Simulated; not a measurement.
SiHBr$_{2}$ (charge +1): geometry relaxation

The run: geometry relaxation of SiHBr$_{2}$, charge +1. Method and program: RKS PBE0-D4/def2-TZVP.

Figures and captions count atoms from 1; the log counts them from 0 in places.

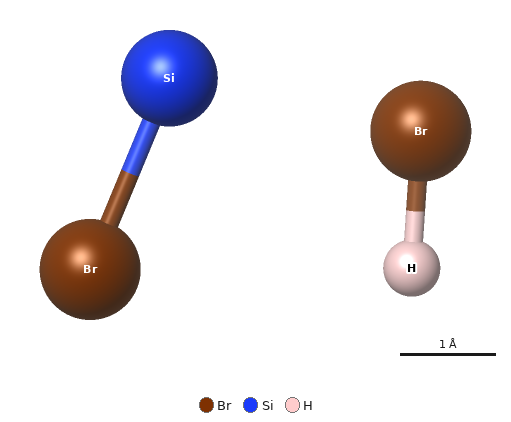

Figure 1. The input geometry (ball-and-stick view, seen on its broad side). Bond lengths as drawn: Br–H 1.45 Å and Br–Si 2.19 Å.

The input
```yaml
crystal:
  periodic: [false, false, false]
  atoms:
    - {symbol: Br, position_ang: [-1.812402, -0.342434, 0.375159]}
    - {symbol: Si, position_ang: [0.075178, 0.620964, -0.159137]}
    - {symbol: Br, position_ang: [1.607410, -1.575980, -0.642185]}
    - {symbol: H, position_ang: [0.624545, -2.597644, -0.339955]}
basis:
  gaussian: {orbitals: def2-TZVP}
total_charge: 1
hamiltonian: {xc: pbe0, dispersion: d4}
relax: {f_tol: 0.005, max_steps: 200}
```

Launch command:
```bash
dft run in.yaml --threads 2 --pin off --events-out ev --progress --plain --max-ram 4352MiB
```

The program's output
```
Functional definition: PBE0
  name "PBE0"
  cite "Adamo & Barone, J. Chem. Phys. 110, 6158 (1999) doi:10.1063/1.478522"
  cite "Perdew, Burke & Ernzerhof, Phys. Rev. Lett. 77, 3865 (1996) doi:10.1103/PhysRevLett.77.3865"
  parent pbe
  parameter a = 0.25
  parameter kappa = 0.804
  parameter beta = 0.06672455060314922
  exchange = (1 - a)*pbe_x(kappa = kappa, mu = beta*pi^2/3) + a*exact_x
  correlation = pbe_c(beta = beta)
1138 factors; their error is unknown
mean field evaluation 1: about -147957.2325 eV, gradient 2.3e1 eV
mean field evaluation 2: about -147955.4955 eV, gradient 3.6e1 eV
mean field evaluation 4: about -147958.8799 eV, gradient 2.2e0 eV
mean field evaluation 8: about -147958.8922 eV, gradient 2.1e-2 eV
mean field evaluation 16: about -147959.7951 eV, gradient 1.6e-4 eV
mean field -147959.79507637 eV, -5437.4221783053 hartree, gradient 1.3e-5 eV, S^2 0.000000; 0 other end points of the search recorded, 0 dependent functions left out
the calculation of the forces begins
reference -147959.79510177 eV, -5437.4221792387 hartree; 42, 42 occupied and 97, 97 virtual orbitals, 1138 factors
relax step   1: F+E_penalty+E_count = -147959.89809091 eV  Δ(F+E_penalty+E_count) = +0.000e0 eV  max|allowed force component| = 4.886e-1 eV/Å  Δτ_max = 0.0000 Å  (27 SCF iters, accepted)
these checks for a lower state are left out or cut short: starts, cluster_reference, orbital_swaps, neighbouring_geometries, increment
1138 factors; their error is unknown
mean field -147959.80968355 eV, -5437.4227151095 hartree, gradient 6.7e-6 eV, S^2 0.000000; 0 other end points of the search recorded, 0 dependent functions left out
the calculation of the forces begins
reference -147959.80970860 eV, -5437.4227160298 hartree; 42, 42 occupied and 97, 97 virtual orbitals, 1138 factors
relax step   2: F+E_penalty+E_count = -147959.91436810 eV  Δ(F+E_penalty+E_count) = -1.628e-2 eV  max|allowed force component| = 8.813e-2 eV/Å  Δτ_max = 0.0760 Å  (31 SCF iters, accepted)
these checks for a lower state are left out or cut short: starts, cluster_reference, orbital_swaps, neighbouring_geometries, increment
1138 factors; their error is unknown
mean field evaluation 32: about -147959.8113 eV, gradient 2.3e-5 eV
mean field -147959.81133770 eV, -5437.4227758983 hartree, gradient 2.3e-5 eV, S^2 0.000000; 0 other end points of the search recorded, 0 dependent functions left out
the calculation of the forces begins
reference -147959.81136283 eV, -5437.4227768218 hartree; 42, 42 occupied and 97, 97 virtual orbitals, 1138 factors
relax step   3: F+E_penalty+E_count = -147959.91564779 eV  Δ(F+E_penalty+E_count) = -1.280e-3 eV  max|allowed force component| = 3.073e-2 eV/Å  Δτ_max = 0.0166 Å  (31 SCF iters, accepted)
these checks for a lower state are left out or cut short: starts, cluster_reference, orbital_swaps, neighbouring_geometries, increment
1138 factors; their error is unknown
mean field -147959.81125350 eV, -5437.4227728040 hartree, gradient 2.3e-5 eV, S^2 0.000000; 0 other end points of the search recorded, 0 dependent functions left out
the calculation of the forces begins
reference -147959.81127864 eV, -5437.4227737277 hartree; 42, 42 occupied and 97, 97 virtual orbitals, 1138 factors
relax step   4: F+E_penalty+E_count = -147959.91565715 eV  Δ(F+E_penalty+E_count) = -9.368e-6 eV  max|allowed force component| = 1.822e-2 eV/Å  Δτ_max = 0.0070 Å  (31 SCF iters, accepted)
these checks for a lower state are left out or cut short: starts, cluster_reference, orbital_swaps, neighbouring_geometries, increment
1138 factors; their error is unknown
mean field -147959.81141879 eV, -5437.4227788783 hartree, gradient 2.3e-5 eV, S^2 0.000000; 0 other end points of the search recorded, 0 dependent functions left out
the calculation of the forces begins
reference -147959.81144393 eV, -5437.4227798021 hartree; 42, 42 occupied and 97, 97 virtual orbitals, 1138 factors
relax step   5: F+E_penalty+E_count = -147959.91573449 eV  Δ(F+E_penalty+E_count) = -7.733e-5 eV  max|allowed force component| = 2.559e-3 eV/Å  Δτ_max = 0.0055 Å  (31 SCF iters, accepted)
these checks for a lower state are left out or cut short: starts, cluster_reference, orbital_swaps, neighbouring_geometries, increment
1138 factors; their error is unknown
mean field -147959.81147348 eV, -5437.4227808881 hartree, gradient 2.3e-5 eV, S^2 0.000000; 0 other end points of the search recorded, 0 dependent functions left out
the calculation of the forces begins
reference -147959.81149863 eV, -5437.4227818122 hartree; 42, 42 occupied and 97, 97 virtual orbitals, 1138 factors
relax step   6: F+E_penalty+E_count = -147959.91573662 eV  Δ(F+E_penalty+E_count) = -2.129e-6 eV  max|allowed force component| = 7.439e-3 eV/Å  Δτ_max = 0.0060 Å  (32 SCF iters, accepted)
these checks for a lower state are left out or cut short: starts, cluster_reference, orbital_swaps, neighbouring_geometries, increment
1138 factors; their error is unknown
mean field -147959.81147369 eV, -5437.4227808958 hartree, gradient 2.3e-5 eV, S^2 0.000000; 0 other end points of the search recorded, 0 dependent functions left out
the calculation of the forces begins
reference -147959.81149883 eV, -5437.4227818199 hartree; 42, 42 occupied and 97, 97 virtual orbitals, 1138 factors
relax step   7: F+E_penalty+E_count = -147959.91575376 eV  Δ(F+E_penalty+E_count) = -1.714e-5 eV  max|allowed force component| = 3.575e-4 eV/Å  Δτ_max = 0.0058 Å  (31 SCF iters, accepted)
1138 factors; their error is unknown
mean field evaluation 64: about -147959.8115 eV, gradient 1.5e-4 eV
```

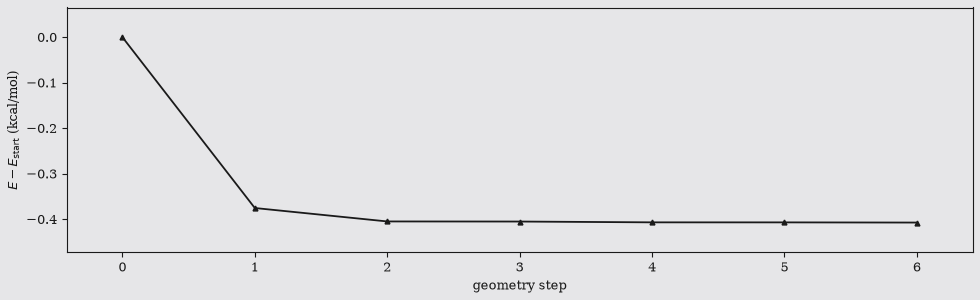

Figure 2. Progress of the relaxation, step by step (the first geometry is step 0 here and step 1 in the log).

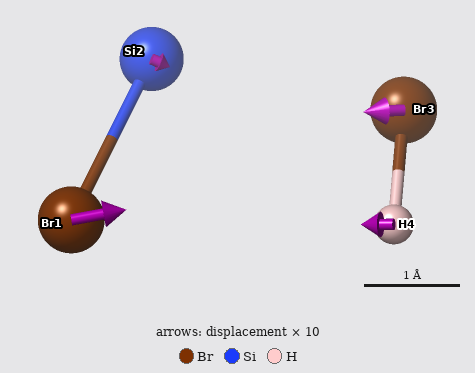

Figure 3. The starting structure with the displacements as pink arrows, magnified 10 times (ball-and-stick view, seen at a tilt). The two geometries are laid on each other by the best rigid fit. The largest move after the best rigid fit is that of Br1, 0.059 Å. Largest moves by element: Br 0.059 Å, H 0.036 Å, Si 0.022 Å. Among the contacts that change: Br1–Si2 2.186 → 2.158 Å, Br3–H4 1.450 → 1.433 Å. The energy falls by 0.41 kcal/mol in 6 geometry steps. Largest force component: 0.49 eV/Å at the start, 0.00036 eV/Å at the end. (Atoms are counted from 1 in the order of the input.)

```
mean field -147959.81147369 eV, -5437.4227808958 hartree, gradient 2.3e-5 eV, S^2 0.000000; 1 other end points of the search recorded, 0 dependent functions left out
the calculation of the forces begins
reference -147959.81149883 eV, -5437.4227818199 hartree; 42, 42 occupied and 97, 97 virtual orbitals, 1138 factors
Total energy: -147959.91577890 eV, -5437.4266140417 hartree
Atom 0 at    -1.762873    -0.373430     0.366908 Å, force    -0.000235    -0.000222    -0.000077 eV/Å
Atom 1 at     0.084140     0.604603    -0.170024 Å, force     0.000357     0.000004     0.000077 eV/Å
Atom 2 at     1.573229    -1.555658    -0.620357 Å, force    -0.000204    -0.000115    -0.000196 eV/Å
Atom 3 at     0.600235    -2.570609    -0.342645 Å, force     0.000082     0.000333     0.000196 eV/Å
Dipole moment:     0.236645     0.193150    -0.068739 e Å
```

Trajectory as extended XYZ (Å, eV, eV/Å), 7 frames, from step=1 to step=7
```
4
Properties=species:S:1:pos:R:3:forces:R:3 step=1 energy=-147959.89809
Br   -1.8124   -0.3424    0.3752    0.4886   0.2002  -0.1372
Si    0.0752    0.6210   -0.1591   -0.3588  -0.3214   0.0969
Br    1.6074   -1.5760   -0.6422   -0.4022  -0.1554   0.1270
H     0.6245   -2.5976   -0.3400    0.2724   0.2766  -0.0866
4
Properties=species:S:1:pos:R:3:forces:R:3 step=2 energy=-147959.91437
Br   -1.7517   -0.3846    0.3577   -0.0530  -0.0128   0.0173
Si    0.0949    0.5990   -0.1660   -0.0048   0.0709   0.0000
Br    1.5569   -1.5431   -0.6258    0.0396  -0.0881  -0.0087
H     0.5946   -2.5663   -0.3321    0.0182   0.0300  -0.0086
4
Properties=species:S:1:pos:R:3:forces:R:3 step=3 energy=-147959.91565
Br   -1.7640   -0.3744    0.3619    0.0188   0.0079  -0.0036
Si    0.0882    0.6027   -0.1646   -0.0266   0.0045   0.0056
Br    1.5690   -1.5530   -0.6286   -0.0075  -0.0307   0.0053
H     0.6016   -2.5704   -0.3349    0.0153   0.0184  -0.0073
4
Properties=species:S:1:pos:R:3:forces:R:3 step=4 energy=-147959.91566
Br   -1.7588   -0.3791    0.3622   -0.0110   0.0069   0.0044
Si    0.0858    0.6078   -0.1661    0.0071  -0.0177  -0.0036
Br    1.5704   -1.5564   -0.6257    0.0118   0.0182  -0.0015
H     0.5973   -2.5673   -0.3365   -0.0079  -0.0074   0.0008
4
Properties=species:S:1:pos:R:3:forces:R:3 step=5 energy=-147959.91573
Br   -1.7627   -0.3755    0.3632    0.0014   0.0013   0.0008
Si    0.0860    0.6041   -0.1659   -0.0012  -0.0003  -0.0011
Br    1.5720   -1.5559   -0.6266   -0.0017   0.0005   0.0026
H     0.5995   -2.5679   -0.3368    0.0015  -0.0014  -0.0022
4
Properties=species:S:1:pos:R:3:forces:R:3 step=6 energy=-147959.91574
Br   -1.7644   -0.3725    0.3640    0.0067   0.0036  -0.0009
Si    0.0853    0.6052   -0.1661   -0.0074  -0.0051   0.0008
Br    1.5710   -1.5553   -0.6256    0.0002  -0.0030   0.0018
H     0.6029   -2.5725   -0.3383    0.0006   0.0045  -0.0017
4
Properties=species:S:1:pos:R:3:forces:R:3 step=7 energy=-147959.91575
Br   -1.7629   -0.3734    0.3669   -0.0002  -0.0002  -0.0001
Si    0.0841    0.6046   -0.1700    0.0004   0.0000   0.0001
Br    1.5732   -1.5557   -0.6204   -0.0002  -0.0001  -0.0002
H     0.6002   -2.5706   -0.3426    0.0001   0.0003   0.0002
```

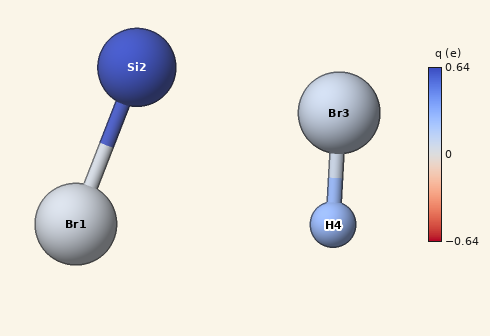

Figure 4. Mulliken charges, as the colour of each atom (ball-and-stick view, seen on its broad side; atoms are numbered from 1 in the order of the input). By element: Br +0.04 to +0.07, Si +0.61 and H +0.27 e.

Key numbers

```csv
quantity,value
outcome,converged
total energy,−147959.9158 eV
mean-field energy,−147959.8115 eV
dispersion energy,−0.1043 eV
SCF solution under orbital rotations,stable
largest force (length of the vector) at the end,under 0.001 eV/Å
hardware,"2 threads of Arm Neoverse V2, 23 GiB of memory available, shared host"
wall time,22 s (CPU time 42 s)
peak memory,0.38 GiB
```
